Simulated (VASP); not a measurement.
## Run report: SnS$_{2}$, geometry relaxation (part 1 of 4)

The run: geometry relaxation of SnS$_{2}$ (slab, 6 atoms in the cell). Method and program: Kohn-Sham DFT of a periodic cell, LDA, VASP PAW LDA potentials, recommended, no spin polarisation (VASP 6.6.1).

The structure derives from an entry of the Crystallography Open Database.

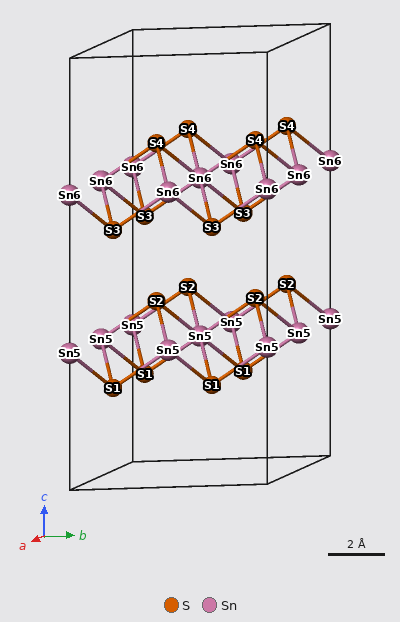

**Figure 1.** The structure as given in the input (ball-and-stick view of the 2 × 2 repeat of the cell, with the vacuum cut short, seen slightly off an axis; atoms are numbered from 1 in the order of the input). An atom can appear more than once, as a periodic image. Near neighbours in the periodic cell (some may lie outside the picture): S has 3 Sn at 2.55 to 2.56 Å; Sn has 6 S at 2.55 to 2.56 Å.

## INCAR
```
PREC = Accurate
ENCUT = 600
EDIFF = 1E-7
ISMEAR = 0
SIGMA = 0.03
LREAL = F
LASPH = T
NELM = 80
ALGO = Normal
ISIF = 3
LWAVE = F
LCHARG = F
IBRION = 2
NSW = 90
EDIFFG = -0.005
LATTICE_CONSTRAINTS = .TRUE. .TRUE. .FALSE.
KPAR = 4
```

## KPOINTS
```
regular mesh
0
Gamma
  12 12 1
```

## POSCAR
```
SnS2                                    
1.0
    3.6216609606      0.0000000000      0.0000000000
   -1.8108304803      3.1364503914      0.0000000000
    0.0000000000      0.0000000000     26.8020000000
  S               Sn            
     4     2
Direct
     0.6666666699999979    0.3333333300000021    0.3383276094413278
     0.3333333300000021    0.6666666699999979    0.4479661112197416
     0.6666666699999979    0.3333333300000021    0.5520338887802583
     0.3333333300000021    0.6666666699999979    0.6616723905586721
     0.0000000000000000    0.0000000000000000    0.3930630957966331
     0.0000000000000000    1.0000000000000000    0.6069369042033669
```

Launch command:
```bash
cat potpaw_LDA.64/S/POTCAR potpaw_LDA.64/Sn_d/POTCAR > POTCAR
mpirun -np 4 vasp_std > vasp.out
```

## OSZICAR
```
N       E                     dE             d eps       ncg     rms          rms(c)
DAV:   1     0.508991076193E+03    0.50899E+03   -0.24949E+04  1298   0.174E+03
DAV:   2     0.392877913939E+02   -0.46970E+03   -0.45933E+03  1428   0.389E+02
DAV:   3    -0.274324287889E+02   -0.66720E+02   -0.65575E+02  1419   0.161E+02
DAV:   4    -0.309562333116E+02   -0.35238E+01   -0.35045E+01  1484   0.402E+01
DAV:   5    -0.310809912085E+02   -0.12476E+00   -0.12462E+00  1776   0.713E+00    0.126E+01
DAV:   6    -0.301227201772E+02    0.95827E+00   -0.20441E+00  1675   0.134E+01    0.864E+00
DAV:   7    -0.300513222300E+02    0.71398E-01   -0.96998E-01  1596   0.550E+00    0.119E+00
DAV:   8    -0.300191386181E+02    0.32184E-01   -0.18809E-01  1687   0.361E+00    0.948E-01
DAV:   9    -0.300192326650E+02   -0.94047E-04   -0.10172E-02  1516   0.534E-01    0.299E-01
DAV:  10    -0.300191507629E+02    0.81902E-04   -0.13815E-03  1727   0.361E-01    0.183E-01
DAV:  11    -0.300191795088E+02   -0.28746E-04   -0.31692E-04  1604   0.108E-01    0.504E-02
DAV:  12    -0.300191984668E+02   -0.18958E-04   -0.30761E-05  1741   0.287E-02    0.252E-02
DAV:  13    -0.300192482520E+02   -0.49785E-04   -0.13714E-05  1652   0.280E-02    0.492E-03
DAV:  14    -0.300192707907E+02   -0.22539E-04   -0.22261E-06  1324   0.865E-03    0.587E-03
DAV:  15    -0.300192862789E+02   -0.15488E-04   -0.68197E-07  1292   0.408E-03    0.391E-03
DAV:  16    -0.300193300907E+02   -0.43812E-04   -0.38123E-06  1278   0.551E-03    0.374E-03
DAV:  17    -0.300193445592E+02   -0.14469E-04   -0.12434E-06  1196   0.286E-03    0.301E-03
DAV:  18    -0.300193491949E+02   -0.46357E-05   -0.18098E-07  1101   0.180E-03    0.256E-03
DAV:  19    -0.300193526678E+02   -0.34729E-05   -0.76130E-08  1029   0.123E-03    0.154E-03
DAV:  20    -0.300193539276E+02   -0.12598E-05   -0.22810E-08   989   0.979E-04    0.572E-04
DAV:  21    -0.300193551792E+02   -0.12516E-05   -0.74636E-08  1024   0.860E-04    0.956E-04
DAV:  22    -0.300193555452E+02   -0.36597E-06   -0.84978E-09   974   0.504E-04    0.625E-04
DAV:  23    -0.300193559071E+02   -0.36186E-06   -0.54626E-09   960   0.343E-04    0.103E-04
DAV:  24    -0.300193562987E+02   -0.39161E-06   -0.61457E-09   975   0.246E-04    0.158E-04
DAV:  25    -0.300193564407E+02   -0.14199E-06   -0.96796E-10   953   0.171E-04    0.924E-05
DAV:  26    -0.300193565831E+02   -0.14246E-06   -0.23559E-09   953   0.137E-04    0.442E-05
DAV:  27    -0.300193566110E+02   -0.27913E-07    0.46342E-11   932   0.945E-05
   1 F= -.30019357E+02 E0= -.30019357E+02  d E =-.300194E+02
       N       E                     dE             d eps       ncg     rms          rms(c)
DAV:   1    -0.300197515922E+02   -0.39501E-03   -0.11105E-02  1533   0.124E+00    0.129E-01
DAV:   2    -0.300194720434E+02    0.27955E-03   -0.91419E-04  1555   0.355E-01    0.527E-02
DAV:   3    -0.300193954523E+02    0.76591E-04   -0.23962E-04  1657   0.172E-01    0.185E-02
DAV:   4    -0.300193905984E+02    0.48539E-05   -0.23506E-05  1840   0.388E-02    0.941E-03
DAV:   5    -0.300193889753E+02    0.16231E-05   -0.19628E-06  1686   0.150E-02    0.479E-03
DAV:   6    -0.300193887908E+02    0.18452E-06   -0.66636E-07  1408   0.681E-03    0.129E-03
DAV:   7    -0.300193887723E+02    0.18448E-07   -0.59477E-08   946   0.272E-03
   2 F= -.30019389E+02 E0= -.30019389E+02  d E =-.321613E-04
       N       E                     dE             d eps       ncg     rms          rms(c)
DAV:   1    -0.300193925104E+02   -0.37197E-05   -0.10313E-04  1540   0.118E-01    0.126E-02
DAV:   2    -0.300193899381E+02    0.25723E-05   -0.85319E-06  1561   0.342E-02    0.511E-03
DAV:   3    -0.300193892668E+02    0.67130E-06   -0.22122E-06  1626   0.164E-02    0.178E-03
DAV:   4    -0.300193892361E+02    0.30711E-07   -0.15326E-07   883   0.382E-03
   3 F= -.30019389E+02 E0= -.30019389E+02  d E =-.326251E-04
       N       E                     dE             d eps       ncg     rms          rms(c)
DAV:   1    -0.300194033018E+02   -0.14035E-04   -0.22002E-03  1393   0.271E-01    0.208E-02
DAV:   2    -0.300194089748E+02   -0.56730E-05   -0.11976E-04  1544   0.703E-02    0.803E-03
DAV:   3    -0.300194080098E+02    0.96498E-06   -0.55422E-06  1652   0.205E-02    0.573E-03
DAV:   4    -0.300194077447E+02    0.26512E-06   -0.10802E-06  1596   0.828E-03    0.304E-03
DAV:   5    -0.300194076953E+02    0.49427E-07   -0.13495E-07   925   0.425E-03
   4 F= -.30019408E+02 E0= -.30019408E+02  d E =-.184591E-04
       N       E                     dE             d eps       ncg     rms          rms(c)
DAV:   1    -0.300193999214E+02    0.78232E-05   -0.13344E-02  1379   0.668E-01    0.512E-02
DAV:   2    -0.300194345213E+02   -0.34600E-04   -0.73505E-04  1530   0.173E-01    0.197E-02
DAV:   3    -0.300194286201E+02    0.59012E-05   -0.34070E-05  1652   0.509E-02    0.141E-02
DAV:   4    -0.300194269437E+02    0.16764E-05   -0.66433E-06  1605   0.203E-02    0.764E-03
DAV:   5    -0.300194265435E+02    0.40022E-06   -0.10727E-06  1710   0.107E-02    0.338E-03
DAV:   6    -0.300194265101E+02    0.33356E-07   -0.27809E-07  1112   0.454E-03
   5 F= -.30019427E+02 E0= -.30019427E+02  d E =-.372740E-04
       N       E                     dE             d eps       ncg     rms          rms(c)
DAV:   1    -0.300194253580E+02    0.11855E-05   -0.47454E-03  1213   0.359E-01    0.239E-02
DAV:   2    -0.300194465996E+02   -0.21242E-04   -0.23450E-04  1636   0.103E-01    0.968E-03
DAV:   3    -0.300194455877E+02    0.10119E-05   -0.47600E-06  1787   0.170E-02    0.701E-03
DAV:   4    -0.300194455112E+02    0.76450E-07   -0.13336E-06  1271   0.636E-03    0.483E-03
DAV:   5    -0.300194455137E+02   -0.24684E-08   -0.94499E-08   904   0.309E-03
   6 F= -.30019446E+02 E0= -.30019446E+02  d E =-.190036E-04
       N       E                     dE             d eps       ncg     rms          rms(c)
DAV:   1    -0.300193136682E+02    0.13184E-03   -0.42609E-02  1206   0.107E+00    0.713E-02
DAV:   2    -0.300195033039E+02   -0.18964E-03   -0.20922E-03  1614   0.309E-01    0.286E-02
DAV:   3    -0.300194946566E+02    0.86473E-05   -0.42260E-05  1816   0.507E-02    0.207E-02
DAV:   4    -0.300194938703E+02    0.78635E-06   -0.12155E-05  1545   0.189E-02    0.147E-02
DAV:   5    -0.300194936195E+02    0.25081E-06   -0.99152E-07  1576   0.881E-03    0.940E-03
DAV:   6    -0.300194934784E+02    0.14106E-06   -0.19636E-06  1587   0.112E-02    0.190E-03
DAV:   7    -0.300194935194E+02   -0.40954E-07   -0.44313E-07  1257   0.399E-03
   7 F= -.30019494E+02 E0= -.30019494E+02  d E =-.670093E-04
       N       E                     dE             d eps       ncg     rms          rms(c)
DAV:   1    -0.300188218799E+02    0.67160E-03   -0.17079E-01  1199   0.215E+00    0.145E-01
DAV:   2    -0.300195901596E+02   -0.76828E-03   -0.84707E-03  1614   0.619E-01    0.579E-02
DAV:   3    -0.300195538929E+02    0.36267E-04   -0.17287E-04  1809   0.102E-01    0.414E-02
DAV:   4    -0.300195507214E+02    0.31715E-05   -0.50629E-05  1561   0.379E-02    0.294E-02
DAV:   5    -0.300195494686E+02    0.12528E-05   -0.39856E-06  1673   0.176E-02    0.189E-02
DAV:   6    -0.300195484899E+02    0.97862E-06   -0.81344E-06  1596   0.224E-02    0.406E-03
DAV:   7    -0.300195486323E+02   -0.14239E-06   -0.18691E-06  1345   0.780E-03    0.197E-03
DAV:   8    -0.300195486383E+02   -0.59954E-08   -0.62910E-08   939   0.177E-03
   8 F= -.30019549E+02 E0= -.30019549E+02  d E =-.122128E-03
       N       E                     dE             d eps       ncg     rms          rms(c)
DAV:   1    -0.300194140159E+02    0.13462E-03   -0.32946E-02  1199   0.945E-01    0.640E-02
DAV:   2    -0.300195635530E+02   -0.14954E-03   -0.16481E-03  1614   0.274E-01    0.256E-02
DAV:   3    -0.300195563557E+02    0.71973E-05   -0.33542E-05  1808   0.454E-02    0.183E-02
DAV:   4    -0.300195557430E+02    0.61276E-06   -0.98029E-06  1498   0.169E-02    0.129E-02
DAV:   5    -0.300195555310E+02    0.21195E-06   -0.77611E-07  1415   0.774E-03    0.826E-03
DAV:   6    -0.300195553780E+02    0.15300E-06   -0.16594E-06  1571   0.103E-02    0.169E-03
DAV:   7    -0.300195554063E+02   -0.28260E-07   -0.37814E-07  1250   0.374E-03
   9 F= -.30019555E+02 E0= -.30019555E+02  d E =-.128896E-03
       N       E                     dE             d eps       ncg     rms          rms(c)
DAV:   1    -0.300195585991E+02   -0.32211E-05   -0.28383E-04  1271   0.877E-02    0.519E-03
DAV:   2    -0.300195597624E+02   -0.11633E-05   -0.12791E-05  1767   0.248E-02    0.187E-03
DAV:   3    -0.300195597084E+02    0.54077E-07   -0.18967E-07   948   0.391E-03
  10 F= -.30019560E+02 E0= -.30019560E+02  d E =-.430209E-05
       N       E                     dE             d eps       ncg     rms          rms(c)
DAV:   1    -0.300195625795E+02   -0.28171E-05   -0.25439E-03  1257   0.262E-01    0.132E-02
DAV:   2    -0.300195728059E+02   -0.10226E-04   -0.11153E-04  1747   0.733E-02    0.658E-03
DAV:   3    -0.300195724122E+02    0.39368E-06   -0.19423E-06  1726   0.108E-02    0.486E-03
DAV:   4    -0.300195723073E+02    0.10486E-06   -0.50268E-07  1311   0.486E-03    0.296E-03
DAV:   5    -0.300195722848E+02    0.22502E-07   -0.61121E-08   869   0.301E-03
  11 F= -.30019572E+02 E0= -.30019572E+02  d E =-.168786E-04
       N       E                     dE             d eps       ncg     rms          rms(c)
DAV:   1    -0.300195569846E+02    0.15323E-04   -0.10153E-02  1250   0.524E-01    0.276E-02
DAV:   2    -0.300195981266E+02   -0.41142E-04   -0.45055E-04  1740   0.147E-01    0.128E-02
DAV:   3    -0.300195965854E+02    0.15411E-05   -0.77318E-06  1704   0.221E-02    0.917E-03
DAV:   4    -0.300195962135E+02    0.37189E-06   -0.21602E-06  1606   0.966E-03    0.551E-03
DAV:   5    -0.300195961363E+02    0.77275E-07   -0.17230E-07   953   0.469E-03
  12 F= -.30019596E+02 E0= -.30019596E+02  d E =-.407300E-04
       N       E                     dE             d eps       ncg     rms          rms(c)
DAV:   1    -0.300194814926E+02    0.11472E-03   -0.40608E-02  1250   0.105E+00    0.554E-02
DAV:   2    -0.300196467239E+02   -0.16523E-03   -0.18071E-03  1740   0.295E-01    0.256E-02
DAV:   3    -0.300196405447E+02    0.61792E-05   -0.30859E-05  1704   0.442E-02    0.183E-02
DAV:   4    -0.300196390238E+02    0.15210E-05   -0.86593E-06  1630   0.194E-02    0.110E-02
DAV:   5    -0.300196386714E+02    0.35230E-06   -0.80864E-07  1472   0.942E-03    0.647E-03
DAV:   6    -0.300196386089E+02    0.62586E-07   -0.12440E-06  1623   0.962E-03    0.171E-03
DAV:   7    -0.300196386267E+02   -0.17856E-07   -0.24179E-07  1072   0.335E-03
  13 F= -.30019639E+02 E0= -.30019639E+02  d E =-.832205E-04
       N       E                     dE             d eps       ncg     rms          rms(c)
DAV:   1    -0.300190627110E+02    0.57590E-03   -0.16262E-01  1250   0.210E+00    0.112E-01
DAV:   2    -0.300197369768E+02   -0.67427E-03   -0.73454E-03  1740   0.594E-01    0.516E-02
DAV:   3    -0.300197111624E+02    0.25814E-04   -0.12299E-04  1704   0.885E-02    0.372E-02
DAV:   4    -0.300197047501E+02    0.64123E-05   -0.35352E-05  1622   0.393E-02    0.224E-02
DAV:   5    -0.300197031021E+02    0.16480E-05   -0.33735E-06  1688   0.191E-02    0.130E-02
DAV:   6    -0.300197026034E+02    0.49870E-06   -0.48545E-06  1663   0.193E-02    0.343E-03
DAV:   7    -0.300197026786E+02   -0.75182E-07   -0.10216E-06  1407   0.645E-03    0.248E-03
DAV:   8    -0.300197026786E+02   -0.45475E-10   -0.54616E-08   925   0.167E-03
  14 F= -.30019703E+02 E0= -.30019703E+02  d E =-.147272E-03
       N       E                     dE             d eps       ncg     rms          rms(c)
DAV:   1    -0.300171566241E+02    0.25461E-02   -0.65042E-01  1257   0.422E+00    0.225E-01
DAV:   2    -0.300198849939E+02   -0.27284E-02   -0.29639E-02  1733   0.119E+00    0.104E-01
DAV:   3    -0.300197827561E+02    0.10224E-03   -0.48342E-04  1704   0.176E-01    0.750E-02
DAV:   4    -0.300197560397E+02    0.26716E-04   -0.14191E-04  1614   0.794E-02    0.448E-02
DAV:   5    -0.300197490295E+02    0.70102E-05   -0.13607E-05  1702   0.382E-02    0.261E-02
DAV:   6    -0.300197466048E+02    0.24247E-05   -0.19256E-05  1648   0.385E-02    0.693E-03
DAV:   7    -0.300197468563E+02   -0.25153E-06   -0.40506E-06  1423   0.128E-02    0.497E-03
DAV:   8    -0.300197468238E+02    0.32544E-07   -0.28168E-07  1152   0.357E-03
  15 F= -.30019747E+02 E0= -.30019747E+02  d E =-.191418E-03
       N       E                     dE             d eps       ncg     rms          rms(c)
DAV:   1    -0.300196762286E+02    0.70628E-04   -0.18507E-02  1250   0.707E-01    0.360E-02
DAV:   2    -0.300197511653E+02   -0.74937E-04   -0.81412E-04  1754   0.198E-01    0.182E-02
DAV:   3    -0.300197482733E+02    0.28920E-05   -0.13661E-05  1698   0.292E-02    0.132E-02
DAV:   4    -0.300197475023E+02    0.77096E-06   -0.40659E-06  1615   0.134E-02    0.789E-03
DAV:   5    -0.300197473477E+02    0.15465E-06   -0.37197E-07  1076   0.651E-03    0.467E-03
DAV:   6    -0.300197473372E+02    0.10443E-07   -0.66785E-07  1331   0.641E-03
  16 F= -.30019747E+02 E0= -.30019747E+02  d E =-.191931E-03
       N       E                     dE             d eps       ncg     rms          rms(c)
DAV:   1    -0.300197261790E+02    0.21169E-04   -0.55149E-03  1257   0.386E-01    0.199E-02
DAV:   2    -0.300197486641E+02   -0.22485E-04   -0.24387E-04  1747   0.109E-01    0.979E-03
DAV:   3    -0.300197477971E+02    0.86706E-06   -0.39676E-06  1712   0.159E-02    0.720E-03
DAV:   4    -0.300197475688E+02    0.22822E-06   -0.11970E-06  1518   0.736E-03    0.424E-03
DAV:   5    -0.300197475296E+02    0.39201E-07   -0.10882E-07   904   0.375E-03
  17 F= -.30019748E+02 E0= -.30019748E+02  d E =-.192123E-03
       N       E                     dE             d eps       ncg     rms          rms(c)
DAV:   1    -0.300197438683E+02    0.37005E-05   -0.92436E-04  1250   0.159E-01    0.854E-03
DAV:   2    -0.300197477969E+02   -0.39285E-05   -0.42404E-05  1723   0.453E-02    0.414E-03
DAV:   3    -0.300197476329E+02    0.16391E-06   -0.67627E-07  1371   0.674E-03    0.299E-03
DAV:   4    -0.300197475914E+02    0.41573E-07   -0.21247E-07   900   0.307E-03
  18 F= -.30019748E+02 E0= -.30019748E+02  d E =-.192185E-03
       N       E                     dE             d eps       ncg     rms          rms(c)
DAV:   1    -0.300197464600E+02    0.11729E-05   -0.15023E-03  1338   0.223E-01    0.154E-02
DAV:   2    -0.300197514821E+02   -0.50221E-05   -0.73896E-05  1476   0.586E-02    0.641E-03
DAV:   3    -0.300197510964E+02    0.38565E-06   -0.44007E-06  1673   0.153E-02    0.453E-03
DAV:   4    -0.300197509169E+02    0.17951E-06   -0.58280E-07  1372   0.670E-03    0.212E-03
DAV:   5    -0.300197508619E+02    0.55009E-07   -0.10154E-07   869   0.433E-03
  19 F= -.30019751E+02 E0= -.30019751E+02  d E =-.327053E-05
       N       E                     dE             d eps       ncg     rms          rms(c)
DAV:   1    -0.300197483391E+02    0.25778E-05   -0.12766E-03  1338   0.205E-01    0.137E-02
DAV:   2    -0.300197526673E+02   -0.43282E-05   -0.62249E-05  1483   0.538E-02    0.586E-03
DAV:   3    -0.300197523673E+02    0.30000E-06   -0.37102E-06  1664   0.138E-02    0.428E-03
DAV:   4    -0.300197522133E+02    0.15396E-06   -0.46753E-07  1236   0.611E-03    0.204E-03
DAV:   5    -0.300197521667E+02    0.46633E-07   -0.95666E-08   855   0.415E-03
  20 F= -.30019752E+02 E0= -.30019752E+02  d E =-.457530E-05
```

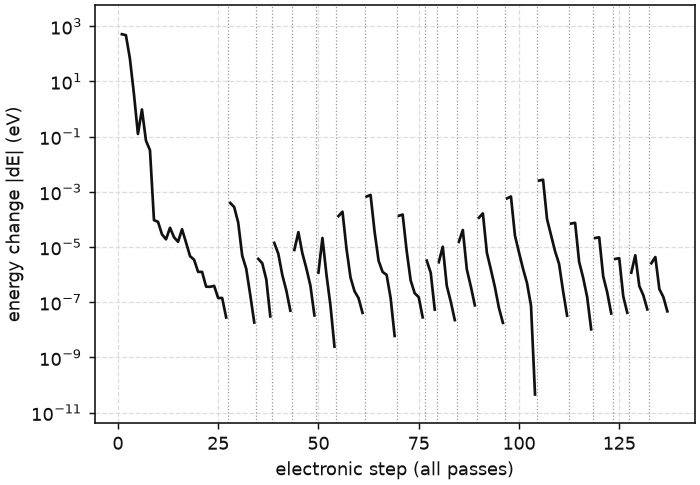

**Figure 2.** Convergence of the self-consistent field: energy change |dE| against the electronic step. Each stretch between dotted lines is the SCF of one geometry step of a relaxation. The 20 ionic steps take 3 to 27 electronic steps each. The density is held fixed in the first few steps, and dE rises again when its update begins.

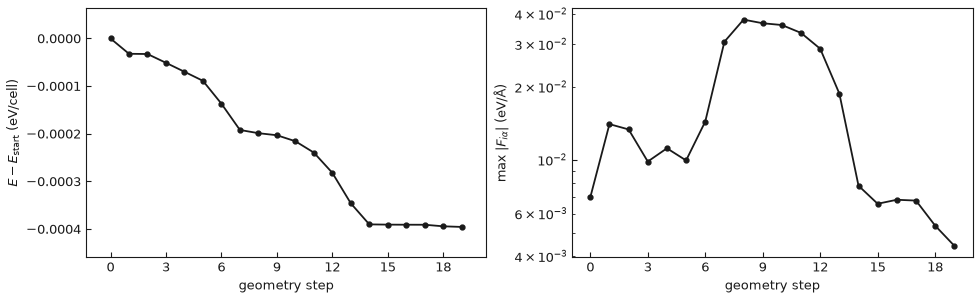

**Figure 3.** Progress of the relaxation, step by step (steps are counted from 0).

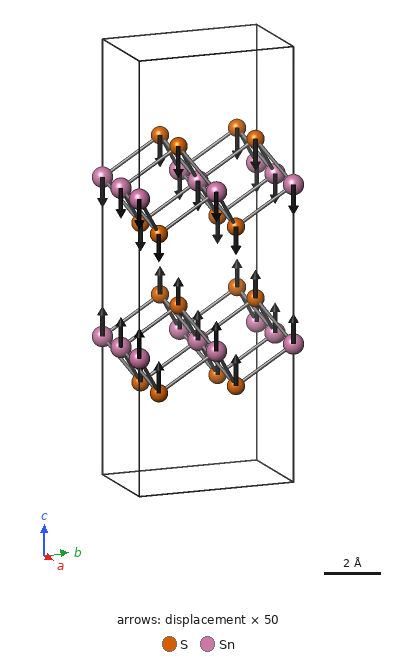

**Figure 4.** The starting structure with the displacements as black arrows, magnified 50 times (ball-and-stick view of the 2 × 2 repeat of the cell, with the vacuum cut short, seen slightly off an axis). After 19 geometry steps the energy has fallen by 0.4 meV per cell of the calculation. Largest force component: 0.007 eV/Å at the start, 0.0044 eV/Å at the end. The largest moves relative to the cell, 0.023 Å, are those of S1 and S4. By element the largest moves are S 0.023 Å, Sn 0.022 Å. In the plane the drawn cell goes a 7.243 → 7.249 Å (+0.1 %), b 7.243 → 7.249 Å (+0.1 %). (Atoms are counted from 1 in the order of the input.)

## Parts of OUTCAR
```
PREC = Accurate
   ENCUT = 600
   EDIFF = 1E-7
   ISMEAR = 0
   LREAL = F
   LASPH = T
   NELM = 80
   ISIF = 3
   IBRION = 2
   NSW = 90
   EDIFFG = -0.005

 ion  position               nearest neighbor table
   1  0.667  0.333  0.338-   5 2.55   5 2.55   5 2.55
   2  0.333  0.667  0.448-   5 2.56   5 2.56   5 2.56
   3  0.667  0.333  0.552-   6 2.56   6 2.56   6 2.56
   4  0.333  0.667  0.662-   6 2.55   6 2.55   6 2.55
   5  0.000  0.000  0.393-   1 2.55   1 2.55   1 2.55   2 2.56   2 2.56   2 2.56
   6  0.000  0.000  0.607-   4 2.55   4 2.55   4 2.55   3 2.56   3 2.56   3 2.56

  LATTYP: Found a hexagonal cell.
 ALAT       =     3.6216609606
 C/A-ratio  =     7.4004718530

  Lattice vectors:

 A1 = (   3.6216609606,   0.0000000000,   0.0000000000)
 A2 = (  -1.8108304803,   3.1364503914,   0.0000000000)
 A3 = (   0.0000000000,   0.0000000000,  26.8020000000)

Analysis of symmetry for initial positions (statically):
=====================================================================
 Subroutine PRICEL returns:
 Original cell was already a primitive cell.

 Routine SETGRP: Setting up the symmetry group for a
 hexagonal supercell.

 Subroutine GETGRP returns: Found 12 space group operations
 (whereof 12 operations were pure point group operations)
 out of a pool of 24 trial point group operations.

The static configuration has the point symmetry D_3d.
```

Timing: the LDA cell relaxation behind this (6 atoms in its input) took 7.3 min (wall time) on 4 MPI ranks of Intel Xeon 6975P-C (Granite Rapids). The host was shared, so the time is rough.
